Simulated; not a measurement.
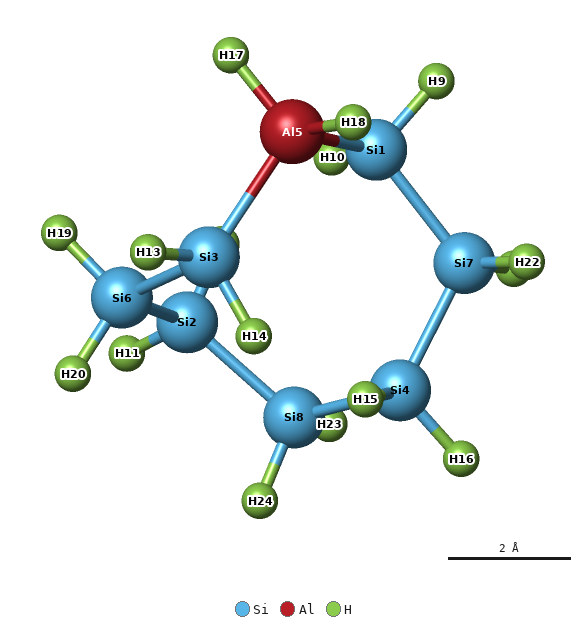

Figure 1. The input geometry (ball-and-stick view, seen at a tilt; atoms are numbered from 1 in the order of the input). Sticks mark near contacts. Bond lengths as drawn: Al–H 1.63 Å, Al–Si 2.50 Å, H–Si 1.51 to 1.53 Å and Si–Si 2.35 to 2.36 Å.

## Run report: AlSi7H16, single-point calculation

AlSi7H16 (Si8H16 hole disc), multiplicity 2, computed with UKS PBE-D4/def2-SVP.

The geometry comes from this level: PBE-D4/def2-SVP.

### The input
```yaml
crystal:
  periodic: [false, false, false]
  atoms:
    - {symbol: Si, position_ang: [-1.588902, 1.558887, -1.287542]}
    - {symbol: Si, position_ang: [1.533482, -1.602558, -1.189044]}
    - {symbol: Si, position_ang: [-1.581188, -1.567096, 1.287105]}
    - {symbol: Si, position_ang: [1.523123, 1.608991, 1.189380]}
    - {symbol: Al, position_ang: [-3.050030, -0.004995, 0.002913]}
    - {symbol: Si, position_ang: [-0.012991, -2.851878, 0.076119]}
    - {symbol: Si, position_ang: [-0.026063, 2.851928, -0.078545]}
    - {symbol: Si, position_ang: [2.774617, 0.007543, -0.000172]}
    - {symbol: H, position_ang: [-2.337985, 2.660284, -2.031099]}
    - {symbol: H, position_ang: [-0.708607, 0.963868, -2.375235]}
    - {symbol: H, position_ang: [2.549396, -2.519148, -1.844290]}
    - {symbol: H, position_ang: [0.829678, -0.881486, -2.311141]}
    - {symbol: H, position_ang: [-2.327431, -2.673689, 2.025850]}
    - {symbol: H, position_ang: [-0.704259, -0.973193, 2.378122]}
    - {symbol: H, position_ang: [0.820548, 0.882502, 2.308745]}
    - {symbol: H, position_ang: [2.532823, 2.529852, 1.848171]}
    - {symbol: H, position_ang: [-3.928264, -0.876482, -1.059404]}
    - {symbol: H, position_ang: [-3.924671, 0.864401, 1.069908]}
    - {symbol: H, position_ang: [-0.681984, -3.750716, -0.944740]}
    - {symbol: H, position_ang: [0.821716, -3.784050, 0.935751]}
    - {symbol: H, position_ang: [0.806797, 3.784567, -0.939452]}
    - {symbol: H, position_ang: [-0.698320, 3.751001, 0.939959]}
    - {symbol: H, position_ang: [3.686248, 0.719182, -0.978471]}
    - {symbol: H, position_ang: [3.692265, -0.697727, 0.977092]}
basis:
  gaussian: {orbitals: def2-SVP, initial_orbitals: start.molden}
magnetization: {spin_polarized: true, initial_magnetization: 1}
hamiltonian: {xc: pbe, dispersion: d4}
scf: {omitted_lower_state_checks: [starts]}
output: {orbitals: {seedname: orbitals}}
```

Launched with:
```bash
dft run in.yaml --threads 4 --pin off --events-out ev --progress --plain --max-ram 6963MiB
```

### The program's output
```
Functional definition: PBE
  name "PBE"
  cite "Perdew, Burke & Ernzerhof, Phys. Rev. Lett. 77, 3865 (1996) doi:10.1103/PhysRevLett.77.3865"
  parent pbe
  parameter kappa = 0.804
  parameter beta = 0.06672455060314922
  exchange = pbe_x(kappa = kappa, mu = beta*pi^2/3)
  correlation = pbe_c(beta = beta)
these checks for a lower state are left out or cut short: starts
2493 factors; their error is unknown
mean field evaluation 1: about -61946.4056 eV, gradient 6.1e0 eV
mean field evaluation 2: about -61946.5716 eV, gradient 2.0e-1 eV
mean field evaluation 4: about -61946.3314 eV, gradient 1.2e-1 eV
mean field evaluation 8: about -61946.3316 eV, gradient 2.1e-5 eV
mean field -61946.33156862 eV, -2276.4856964150 hartree, gradient 2.1e-5 eV, S^2 0.753274; 0 other end points of the search recorded, 0 dependent functions left out
reference -61946.33163215 eV, -2276.4856987497 hartree; 64, 63 occupied and 160, 161 virtual orbitals, 2493 factors
Total energy: -61947.25637139 eV, -2276.5196822900 hartree
Checks for a lower state left out: starts
```

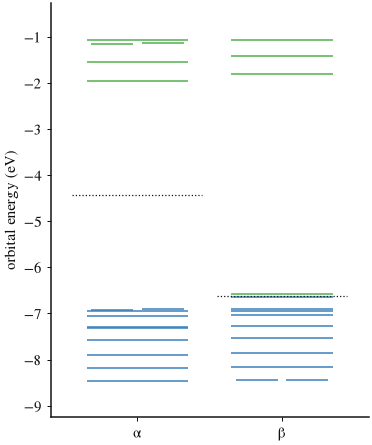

Figure 2. Orbital energies near the frontier for α and β spins; the dotted line parts filled from empty levels, and levels within 0.02 eV of each other stand side by side. α: highest filled −6.91 eV, lowest empty −1.96 eV, 4.95 eV apart; β: highest filled −6.65 eV, lowest empty −6.58 eV, 0.07 eV apart.

### Summary

- outcome: converged
- total energy: −61947.2564 eV
- mean-field energy: −61946.3316 eV
- dispersion energy: −0.9247 eV
- ⟨S²⟩: 0.753
- SCF solution under orbital rotations: stable
- HOMO (either spin): −6.65 eV
- LUMO (either spin): −6.58 eV
- hardware: 4 threads of AMD EPYC, 23 GiB of memory available, shared host
- wall time: 3.6 s (CPU time 13 s)
- peak memory: 0.82 GiB
